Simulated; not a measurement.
# The interstitial B_i (void) in MgO (Fm-3m) at charge 0, part 2 of 2

One charge state (0) of a interstitial in MgO (Fm-3m), run in a cell of 54 host atoms with 1 B put in.

Plane-wave PAW DFT, r2SCAN; relaxation and single points of a defect supercell.

So far: The structure; Geometry, r2SCAN.

## Step 2: Geometry, r2SCAN (continued)

Level of this step: plane-wave PAW DFT, r2SCAN; relaxation of all atoms of a defect supercell; PAW set soft_1.

Relaxation path:

```csv
step,energy less that of the first step (eV),largest force component (eV/Å)
1,0.0000,4.6639
2,-3.2226,4.7111
3,-6.2105,2.7498
4,-7.0782,0.8063
5,-7.4492,0.9324
6,-7.5382,0.2911
7,-7.6176,0.6948
8,-7.6774,0.5395
9,-7.8486,0.7226
10,-8.0319,1.1043
11,-8.2866,1.2750
12,-8.6281,1.3265
13,-9.2124,1.0889
14,-9.6777,0.6059
15,-9.8517,0.4279
16,-9.7788,1.0700
17,-9.8853,0.4455
18,-9.8869,0.1929
19,-9.9022,0.0931
20,-9.9037,0.0388
21,-9.9043,0.0207
22,-9.9044,0.0143
```

Relaxation step 16 was tried and not accepted.

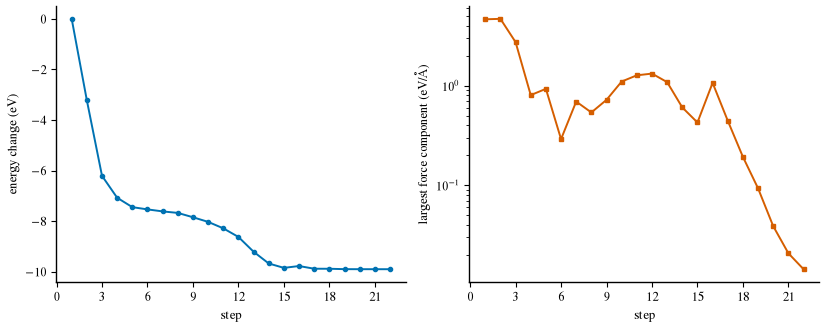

Energy and largest force along the relaxation.

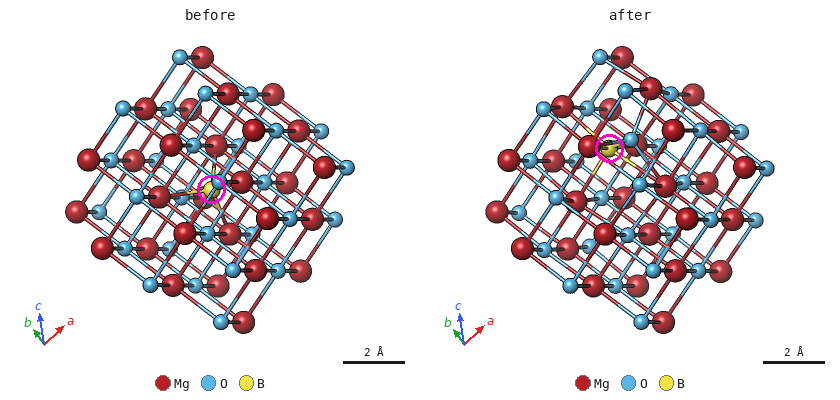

Before and after: the atoms that start within 5 Å of the centre. B55, which moves most, is ringed if it is among them.

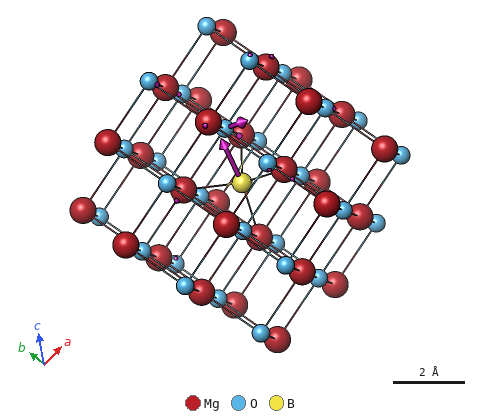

Displacements in the relaxation from the typed sites near the centre, scaled, the mean shift taken out; the longest in the cell stands for 1.69 Å.

The atoms that moved most (Å, from the sites as typed, ahead of the random displacement, the mean shift of all atoms taken out):

| atom | dx | dy | dz | length |
| --- | --- | --- | --- | --- |
| B55 | 1.159 | 0.829 | -0.906 | 1.689 |
| O2 | -0.569 | 0.615 | -0.531 | 0.991 |
| Mg7 | 0.002 | -0.220 | 0.039 | 0.224 |
| Mg25 | 0.063 | -0.040 | 0.188 | 0.202 |
| Mg19 | -0.191 | -0.050 | 0.007 | 0.197 |
| Mg21 | 0.035 | 0.170 | 0.072 | 0.188 |
| Mg9 | 0.150 | -0.041 | 0.101 | 0.185 |
| Mg3 | -0.030 | -0.054 | -0.151 | 0.163 |

The largest force component ends at 0.0143 eV/Å, within the tolerance of 0.02 eV/Å. The energy fell by 9.90 eV, counted from the randomly displaced start.

Neighbours of B55 at the end:

| atom | distance (Å) |
| --- | --- |
| O2 | 1.271 |
| Mg7 | 2.107 |
| Mg9 | 2.154 |
| Mg25 | 2.154 |
| Mg3 | 2.410 |
| Mg19 | 2.412 |
| Mg21 | 2.498 |
| O12 | 2.793 |
| O44 | 2.794 |

Among the atoms that came to bonding distance: O2–B55 1.27 Å (from 1.82).

## Step 3: Levels and charges at this geometry

Defect states can disperse in a cell of this size, so the energy is taken again at a 2×2×2 shifted mesh, on the relaxed structure. This run also reports how far each state near the gap is spread, and the spin density at the nuclei.

The sampling is now a 2×2×2 shifted mesh.

Contents of q0_M1.point/input.yaml:

```yaml
crystal:
  checkpoint: "../q0_M1.relax.run"
  host: checkpoint
basis:
  ecutwfc: 500
  xc_grid: 2
hamiltonian:
  xc: r2scan
  pseudopotentials: { kind: paw, paw: { folder: soft_1 } }
kpoints:
  mp_grid: { grid: [2, 2, 2], shift: [0.5, 0.5, 0.5] }
magnetization:
  spin_polarized: true
  initial_magnetization: 1
  spin_locking: { lock_magnetization: hard }
scf:
  occupations: { method: fermi_dirac, width: 0.01 }
  max_iter: 80
output:
  forces: true
  eigenvalues: true
  charged_corrections:
    epsilon: 3.24
    static_epsilon: 10.37
    defect_position: [0.25, 0.25, 0.916667]
  eigenstates: { localisation: true }
  populations: true
  efg: {}
checkpoint:
  read: "../q0_M1.relax.run"
  write: "../q0_M1.point.run"
  compress: false
  write_wavefunctions: false
  write_every: 100000
```

Launch:

```
$ dft run input.yaml --threads 4 --pin off --max-ram 7536MiB --backend cpu --events-out ev --progress --plain --runs-dir out
```

Numbers of over 12 decimals in the logs are rounded to 6 here.

Log:

```text
[...]
crystal.checkpoint: the structure is that of <dir>, a `relax` run, at its step 22: its result, under r2scan at a charge of 0 e; 55 atoms read, 0 with a starting moment; crystal.structure_sha256 for this input is
[...]
Crystal: 55 atoms, lattice volume = 502.776 Å³
Basis set: ecut = 500 eV, 12675 PW (Γ), exchange–correlation on 144×144×144 points (8 copies of the dense FFT grid, shifted against one another)
Bands: 273, of which v1, the nominal top of the filled ones, is band 218 counted from 1 (217 counted from 0)
Symmetry: 1 space group operations
[...]
k-points: 4 of 8 (time reversal used)
[...]
Stability of the state it starts from, as read at its close in the collinear treatment: not read, because the mixer in use, unlike msr1, does not test its closes by its own steps (another_mixer); its run was given moments
Starting moments: Σ|m| = 1 μB on 55 of 55 sites; this step starts from the density that it was given
[...]
SCF iter   9: F=-67602.865962 eV  HF=-67602.865962 eV  |F-HF|=1.67e-9  |Δ(HF+E_count)|=   1.01e-8  Δρ=1.89e-6 (↑1.89e-6 ↓1.68e-6)  dr2=4.38e-8  dr2_τ=4.72e-10  dr2_m=4.34e-10  M=1.000 μB ∫|m|=1.131 μB  ethr=2.30e-11  ⟨swp⟩=3.8  Hψ=5224  notcnv=0
SCF 1 converged in 9 iterations: F = -67602.865962 eV  dr2 = 4.38e-8
[...]
this state was not tested for a lower state beside it, because the mixer in use, unlike msr1, does not test its closes by its own steps (another_mixer; see scf.mixing.algorithm and scf.lower_state_search)
SCF converged after 9 iterations
Magnetization: 1.0000 μB (218.0000 up, 217.0000 down)
Absolute magnetization: 1.1245 μB (∫|ρ↑−ρ↓|, with the PAW one-centre terms)
[...]
Per-site moments (μB) at R_I (Å): [(-0.000140298, 0.853854), (0.096728, 0.524177), (0.000198344, 0.794432), [... 52 left out ...]
Free energy (F): -67602.865962 eV
[...]
Internal energy: -67602.865962 eV  (E = F + TS)
E sigma→0 (E₀):  -67602.865962 eV
Fermi energy:    12.188003 (↑ 12.188003, ↓ 10.881772) eV
[...]
--- Forces (eV/Å), atoms counted from 1 ---
  atom   1  Mg     0.00704444    -0.00362772     0.00566427
  atom   2  O      0.00494653     0.05240828     0.00165848
  [... 3 atoms left out ...]
  atom   6  O     -0.01317064    -0.01050473    -0.00457536
  atom   7  Mg     0.00548771     0.04924475     0.00631692
  [... 4 atoms left out ...]
  atom  12  O     -0.02186972    -0.01780368     0.02620256
  [... 6 atoms left out ...]
  atom  19  Mg     0.01316604    -0.01325518     0.03073671
  [... 4 atoms left out ...]
  atom  24  O     -0.03694218     0.03716071    -0.01089553
  atom  25  Mg    -0.01614989    -0.00759319    -0.05570827
  [... 3 atoms left out ...]
  atom  29  Mg    -0.00291672     0.01676461    -0.00453012
  [... 7 atoms left out ...]
  atom  37  Mg     0.00284872    -0.01744272     0.01352627
  [... 17 atoms left out ...]
  atom  55  B      0.07560674    -0.09818654     0.08026601
  max |Σ_I F_I| component: 2.94e-2 eV/Å
--- PAW observables at the nuclei: V_zz in 10²¹ V/m², potentials from the cell's mean, atoms counted from 1 ---
  [... 2 lines on atoms farther from the defect left out ...]
  atom   2  O  V_zz =    +6.957121   η = 0.5091   by run symmetry: allowed
            electrostatic potential = -623.806984 V   contact ρ = 2155.626052 e/Å³   contact ρ_s (e/Å³): all electrons +0.256029, valence +0.542755
  [... 6 lines on atoms farther from the defect left out ...]
  atom   6  O  V_zz =    +0.967297   η = 0.8240   by run symmetry: allowed
[...]
atom   7  Mg V_zz =    -3.176585   η = 0.0176   by run symmetry: allowed
[...]
atom  12  O  V_zz =    -2.137688   η = 0.4801   by run symmetry: allowed
[...]
atom  19  Mg V_zz =    -1.936625   η = 0.1229   by run symmetry: allowed
[...]
atom  24  O  V_zz =    -0.808061   η = 0.2780   by run symmetry: allowed
[...]
atom  25  Mg V_zz =    -1.643607   η = 0.1340   by run symmetry: allowed
[...]
atom  29  Mg V_zz =    +0.086145   η = 0.6381   by run symmetry: allowed
[...]
atom  37  Mg V_zz =    -0.336461   η = 0.2870   by run symmetry: allowed
[...]
atom  55  B  V_zz =    +4.123656   η = 0.3472   by run symmetry: allowed
[...]
--- Band table (eV; the first three rows and the last of 8) ---
[...]
[... further k-points left out ...]
--- Löwdin populations: 55 sites ---
  site symbol       q [e]    m [muB]
     0     Mg      8.4354    -0.0002
     1      O      6.7461     0.1428
  [... 3 atoms left out ...]
     5      O      7.4123     0.0173
     6     Mg      8.4393     0.0168
  [... 4 atoms left out ...]
    11      O      7.4125     0.0022
  [... 6 atoms left out ...]
    18     Mg      8.4136    -0.0014
  [... 4 atoms left out ...]
    23      O      7.4027    -0.0003
    24     Mg      8.4354     0.0041
  [... 3 atoms left out ...]
    28     Mg      8.4352    -0.0001
  [... 7 atoms left out ...]
    36     Mg      8.4356    -0.0000
  [... 17 atoms left out ...]
    54      B      3.9247     0.7127
  spilling = 0.008512 (of n_electrons = 435.000000)
```

Wall time 2.4 min (4 threads of Arm Neoverse V1, shared host); peak memory 3.9 GiB.

In the SCF lines HF is the Harris–Foulkes energy and dr2 the Hartree energy of the density residual, in eV; the loop may stop once dr2 is under the threshold and the program's other checks hold. Hψ counts applications of the Hamiltonian.

Under r2SCAN at a 2×2×2 shifted mesh the largest force component on this structure is 0.10 eV/Å.

From eigenstates.tsv, first k-point; energies on the run's zero. The participation number counts the atoms that a state is spread over, of 55; bands count from 0.

```csv
spin,band,energy (eV),occupation,participation,largest share on,share
down,211,7.491,1.00,18.5,O32,0.11
down,212,7.607,1.00,22.4,O32,0.09
down,213,7.640,1.00,14.9,O14,0.19
down,214,7.817,1.00,17.6,O32,0.12
down,215,7.902,1.00,9.3,O16,0.21
down,216,8.725,1.00,5.4,B55,0.39
down,217,12.890,0.00,3.9,B55,0.47
down,218,13.658,0.00,5.9,B55,0.38
down,219,14.287,0.00,45.9,B55,0.08
down,220,16.054,0.00,52.2,O42,0.03
down,221,16.508,0.00,44.6,O48,0.04
up,212,7.590,1.00,19.7,O14,0.14
up,213,7.598,1.00,22.4,O16,0.09
up,214,7.795,1.00,18.0,O32,0.12
up,215,7.896,1.00,9.2,O16,0.21
up,216,8.287,1.00,8.0,B55,0.29
up,217,11.708,1.00,4.0,B55,0.46
up,218,12.704,0.00,3.9,B55,0.47
up,219,14.205,0.00,53.0,O22,0.02
up,220,16.017,0.00,52.3,O42,0.02
up,221,16.454,0.00,42.1,O12,0.05
up,222,16.591,0.00,49.4,O28,0.03
```

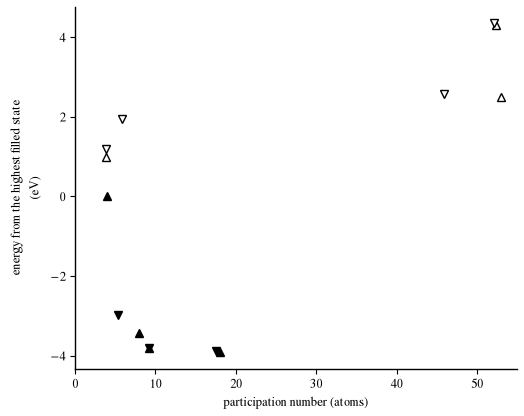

States next to the filling edge at the first k-point: energy against spread. Filled marks are occupied, open marks empty; triangles up and down are the spins.

Under r2SCAN at the first k-point of a 2×2×2 shifted mesh, the highest filled state is spin up, spread over 4 of 55 atoms, and the lowest empty one, 1.00 eV above it, is spin up, spread over 4 of 55 atoms.

Löwdin populations of the atoms near the centre, and their excess over far atoms of the same element, which can also hold differences between inequivalent host sites (the log counts sites from 0):

| atom | distance from the centre (Å) | electrons | excess |
| --- | --- | --- | --- |
| B55 | 1.69 | 3.925 | - |
| O24 | 1.81 | 7.403 | -0.020 |
| Mg29 | 1.85 | 8.435 | 0.004 |
| O6 | 1.86 | 7.412 | -0.011 |
| O12 | 1.88 | 7.412 | -0.011 |
| Mg19 | 1.91 | 8.414 | -0.017 |
| Mg7 | 1.93 | 8.439 | 0.008 |
| Mg25 | 1.95 | 8.435 | 0.005 |

The largest moments in the atoms' spheres: B55 0.10, O2 0.10, O8 0.03, Mg7 0.02, O38 0.02, O6 0.02 μB.

Isotropic hyperfine couplings from the contact spin densities (Fermi contact term with core polarisation, no dipolar part), the largest:

```
atom  isotope  distance from the centre (Å)  contact spin density (e/Å³)  A (MHz)
 Mg7     25Mg                          1.93                         1.27    -51.5
  O8      17O                          3.56                        0.323    -29.0
 O38      17O                          3.50                        0.313    -28.1
  O6      17O                          1.86                        0.308    -27.7
  O2      17O                          2.35                        0.256    -23.0
 O20      17O                          3.49                        0.190    -17.1
  O4      17O                          4.57                        0.187    -16.8
Mg25     25Mg                          1.95                        0.366    -14.9
 Mg9     25Mg                          3.58                        0.346    -14.0
 B55      11B                          1.69                       0.0376      8.0
```

From the caveats of place-levels on the r2SCAN run of this state at a 2×2×2 shifted mesh, each cut to its opening words:

- charge 0 (1 μB): its alignment with the host at atomic sites is doubtful: the mean over the far sites moves by +0.0585 eV from their farther parts to their nearer, more than [...]
- charge 0 (1 μB): flagged: stability check not made

## Step 4: Results

```json
{
  "charge": "0",
  "total moment": "1.00 μB, locked in the input",
  "energy gained in the first finished relaxation of this state as set up": "9.90 eV, from the start as set up",
  "largest displacement from the places given at the start": "1.69 Å",
  "neighbours of B55": "O 1.27, Mg 2.11, Mg 2.15, Mg 2.15, Mg 2.41, Mg 2.41 Å",
  "highest filled state at the first k-point": "spin up, spread over 4 of 55 atoms",
  "lowest empty state at the first k-point": "1.00 eV above it, spin up, spread over 4 of 55 atoms",
  "largest contact hyperfine coupling": "-52 MHz (25Mg, Mg7)"
}
```

In words: At charge 0 the cell relaxes by 9.90 eV from its start (a figure that depends in part on that start) in its first finished relaxation; after the last one (r2SCAN) atoms stand up to 1.69 Å from the places given at the start; at the first k-point the highest filled state is spread over 4 of 55 atoms and the lowest empty one lies 1.00 eV above it. place-levels (r2SCAN) holds charge 0 at 1 μB, and puts (+1/0) at 2.34 eV (no change of the lowest state) and (0/−1) at 4.59 eV above the valence top, with a gap of 5.68 eV. The energy fell by 9.904 eV from the randomly displaced start; against the sites as typed, B55 ends farthest off, by 1.69 Å, once the mean shift is taken out. B55 ends 1.69 Å from where it was put, so the defect's name tells the start alone. Limits: the images are only 8.9 Å apart; r2SCAN makes the gap too small and tends to spread out bound carriers.

[Logs are printed without paths, hosts, clocks, repeated set-up lines and the standing remarks that a program may print on its own settings, such as how far it seeks lower states.]

[Hosts, paths, dates, database ids (printed as entryN), source tags and the programs' standing remarks are cut or masked in the printed files.]

[A defect's name tells the site on which it was built; relaxed atoms can leave that site.]

[For some hosts the program warned that the k-mesh of the response run may be too coarse for force constants and the static dielectric constant; such warnings are not shown here.]
